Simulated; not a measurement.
# Li2MnBr4: checking a spin model with pencil and paper

Given the computed couplings of Li2MnBr4, work out by hand what they imply, and check the program's own numbers.

Method: PBE with U = 4 eV on Mn d; plane-wave spin-polarised DFT, collinear, default PAW files, exchange couplings from one run's states.

In doubt: couplings from runs with rigid moments are approximate, which bears on exchange couplings and what follows from them.

### 1. Starting point

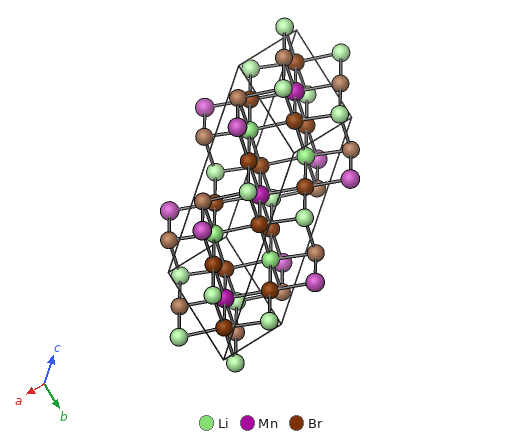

The starting structure, seen slightly off an axis (lithium green, manganese purple, bromine brown). Some periodic images of atoms are drawn too.

Coordinates:

```cif
data_structure
_symmetry_space_group_name_H-M 'P 1'
_symmetry_Int_Tables_number 1
_cell_length_a 6.7351
_cell_length_b 6.7351
_cell_length_c 13.4702
_cell_angle_alpha 131.614
_cell_angle_beta 131.614
_cell_angle_gamma 70.840
_cell_volume 334.51
loop_
_atom_site_label
_atom_site_type_symbol
_atom_site_fract_x
_atom_site_fract_y
_atom_site_fract_z
_atom_site_occupancy
Li1 Li 0.75000 0.25000 0.25000 1
Li2 Li 0.75000 0.25000 0.75000 1
Li3 Li 0.25000 0.75000 0.25000 1
Li4 Li 0.25000 0.75000 0.75000 1
Mn5 Mn 0.50000 0.50000 0.00000 1
Mn6 Mn 0.50000 0.50000 0.50000 1
Br7 Br 0.26257 0.26257 0.00000 1
Br8 Br 0.26257 0.26257 0.50000 1
Br9 Br 0.73743 0.73743 0.00000 1
Br10 Br 0.73743 0.73743 0.50000 1
Br11 Br 0.00000 0.50000 0.25000 1
Br12 Br 0.00000 0.50000 0.75000 1
Br13 Br 0.50000 0.00000 0.25000 1
Br14 Br 0.50000 0.00000 0.75000 1
```

### 2. What the run gave

File input.yaml:

```yaml
crystal:
  lattice:
    - [-2.760139, 2.760139, 5.488623]
    - [2.760139, -2.760139, 5.488623]
    - [5.520278, 5.520278, -10.977246]
  atoms:
    - { symbol: Li, position: [0.75, 0.25, 0.25] }
    - { symbol: Li, position: [0.75, 0.25, 0.75] }
    - { symbol: Li, position: [0.25, 0.75, 0.25] }
    - { symbol: Li, position: [0.25, 0.75, 0.75] }
    - { symbol: Mn, position: [0.5, 0.5, 0.0], spin: 4.5 }
    - { symbol: Mn, position: [0.5, 0.5, 0.5], spin: -4.5 }
    - { symbol: Br, position: [0.262574, 0.262574, 0.0] }
    - { symbol: Br, position: [0.262574, 0.262574, 0.5] }
    - { symbol: Br, position: [0.737426, 0.737426, 0.0] }
    - { symbol: Br, position: [0.737426, 0.737426, 0.5] }
    - { symbol: Br, position: [0.0, 0.5, 0.25] }
    - { symbol: Br, position: [0.0, 0.5, 0.75] }
    - { symbol: Br, position: [0.5, 0.0, 0.25] }
    - { symbol: Br, position: [0.5, 0.0, 0.75] }
magnetization:
  spin_polarized: true
kpoints:
  mp_grid: { grid: [8, 8, 4] }
  band_path:
    path:
      - [0.0, 0.0, 0.0]
      - [-0.5, -0.5, 1.0]
      - [-0.623553996, -0.376446004, 1.0]
      - [-0.376446004, 0.376446004, 0.0]
      - [0.0, 0.0, 0.0]
      - [0.0, 0.0, 0.5]
      - [-0.376446004, 0.376446004, 0.5]
    npoints: 11
hamiltonian:
  xc: pbe
  hubbard:
    sites: [{ species: Mn, l: d, u_eff: 4.0, starting_ns: occupation_matrices }]
    projectors: ortho-atomic
scf:
  occupations: { method: fermi_dirac, width: 0.1 }
  lower_state_search: "off"
output:
  write_bands: true
  eigenstates:
    nscf_kmesh: { grid: [10, 10, 5] }
    top_band: c98
    exchange_couplings: { magnetic: [{ species: Mn }], moments: rigid }
checkpoint:
  read: ground.run
```

Run with:

```bash
> dft run input.yaml --threads 4 --pin off --max-ram 8192MiB --backend cpu --events-out ev --progress --plain --runs-dir out
```

Numbers of over 12 decimals in the logs are rounded to 6 here.

Log:

```text
hamiltonian.hubbard.sites[].starting_ns: atoms 4, 5 take their starting occupation matrices from occupation_matrices, whose run converged
Engine: dft, aarch64-unknown-linux-gnu
Pseudopotentials: kind: paw
Pseudopotential: Li, paw, valence charge 3, recommended cutoff 420 eV (normal), Li.paw
Pseudopotential: Mn, paw, valence charge 15, recommended cutoff 420 eV (normal), Mn.paw
[...]
k-point 0 ↑: bands = [... 45 lower, 2.6798, 2.7434, 2.7434, 3.0044, 6.4945, 7.2134, 7.2832, 7.3231, ... 15 higher]
  k-point 1 ↑: bands = [... 45 lower, 2.4317, 2.7330, 2.7943, 2.9001, 6.8530, 7.2398, 7.2772, 7.3167, ... 15 higher]
  k-point 2 ↑: bands = [... 45 lower, 2.2026, 2.7194, 2.7199, 2.9336, 7.2164, 7.2711, 7.3030, 7.3102, ... 15 higher]
  k-point 54 ↓: bands = [... 45 lower, 2.1870, 2.6892, 2.7869, 2.9058, 7.1527, 7.1756, 7.2655, 7.3036, ... 15 higher]
Occupation matrices written to <dir>
[key lines of the parts left out:]
SCF converged after 3 iterations
Magnetization: 0.0000 μB (49.0000 up, 49.0000 down)
Free energy (F): -30897.264596 eV
Fermi energy:    4.878355 eV
```

Wall time 5.8 min (4 threads of Arm Neoverse V1, shared host); peak memory 5.7 GiB.

This run about the antiferromagnetic state, at rigid moments, gave the couplings below. The convention is E = −Σ J_ij e_i·e_j over ordered pairs of unit vectors, so every pair counts twice and J > 0 favours parallel moments. The Mn atoms that carry the moments see the same couplings, so one of them stands for all; s is +1 for neighbours whose moment is parallel in this state and −1 for opposed ones.

```
distance (Å)  neighbours z   s  J (meV)
        5.52             4  -1    -2.49
        6.74             4  +1  -0.0155
        6.74             4  -1  -0.0164
        7.81             4  +1   -0.113
```

Shells beyond 7.81 Å are left out: from this cut on the running sum stays, over the next shells, within 2.5 % of the sum out to 11.0 Å, so closeness to the program's value is partly built in; the exercise shows the formula.

### 3. Mean-field temperature

In mean field each spin sees h = 2 J₀ m along its own direction, with J₀ = Σ z s J (the 2 comes from counting each pair twice). For classical unit spins m = coth x − 1/x with x = h/k_BT, which is x/3 for small x, so order sets in at k_BT = 2 J₀/3.

| distance (Å) | z × s × J | term (meV) | running J₀ (meV) | 2 J₀/3k_B (K) |
| --- | --- | --- | --- | --- |
| 5.52 | 4 × (-1) × (-2.49) | 9.96 | 9.96 | 77.1 |
| 6.74 | 4 × (+1) × (-0.0155) | -0.062 | 9.90 | 76.6 |
| 6.74 | 4 × (-1) × (-0.0164) | 0.0656 | 9.96 | 77.1 |
| 7.81 | 4 × (+1) × (-0.113) | -0.452 | 9.51 | 73.6 |

With k_B = 0.08617 meV/K: T = 2 × 9.512 / (3 × 0.08617) = 73.6 K. The program, summing all shells, gives 74.3 K.

### 4. Energies of other orders

The energy of a collinear order is −Σ z s J a spin, with the signs s of that order. Summed by program over every pair out to 11.0 Å, against the free energies of self-consistent runs at a smearing of 0.1 eV (meV a magnetic atom, above «antiferro q=(0,0,1/2) +−»; q in fractions of the reciprocal vectors of the smallest cell):

| typed order | from the couplings | self-consistent | largest moment (μB) |
| --- | --- | --- | --- |
| antiferro q=(0,1/2,0) +− | 9.06 | 8.78 | 4.51 |
| ferro + | 20.1 | 19.7 | 4.53 |

### 5. Outcome

```json
{"J₀ from the table": "9.51 meV", "mean-field temperature by hand": "73.6 K", "mean-field temperature of the program": "74.3 K"}
```

**Reading.** The table gives J₀ = 9.51 meV and a mean-field temperature of 73.6 K, 0.99 % from the program's value. Summed by distance, the neighbours at 5.52 Å support the order most, with 9.96 meV. The negative terms, 2 of 4, work against the order and lower J₀ by 0.514 meV together. The couplings miss the energies of the other orders by up to 3 %; leaving out the last 1 Å of pairs moves the sums by under 0.01 meV. Mean field leaves out fluctuations and overshoots; the program gave no Tyablikov temperature for this state.

What this leaves open: In sibling runs with other settings (strain; 3 of 3 at rigid moments) the mean-field temperature, where this order stays the lowest by its couplings, runs from 47.3 to 159 K. This exercise is set only for crystals whose listed pairs give the program's mean-field value within 4 %, so that agreement is no test of the method. Temperatures are for classical spins of fixed length. Couplings at rigid moments can miss size and sign. The cell is a computed entry of a database, at its computed volume; whether it is the phase that this substance takes at low temperature was not checked, so the results belong to this structure alone. Left out of this account: 3 Monte Carlo runs that failed a check (kept pairs that miss the full mean field or do not join the spins in all directions, a cold end out of equilibrium, or a doubtful anisotropy). The program's own search for lower states was off in the run that this rests on.

[Logs and program files are shortened in this print: banners, set-up blocks, solver, clock and traceback lines can be left out without a mark of their own.]

[Logs are printed without paths, hosts, clocks, repeated set-up lines and the standing remarks that a program may print on its own settings, such as how far it seeks lower states.]

[Hosts, paths, dates, database ids (printed as entryN), source tags and the programs' standing remarks are cut or masked in the printed files.]

[Where a cell is said to come from a database of computed structures, the database is the Materials Project.]
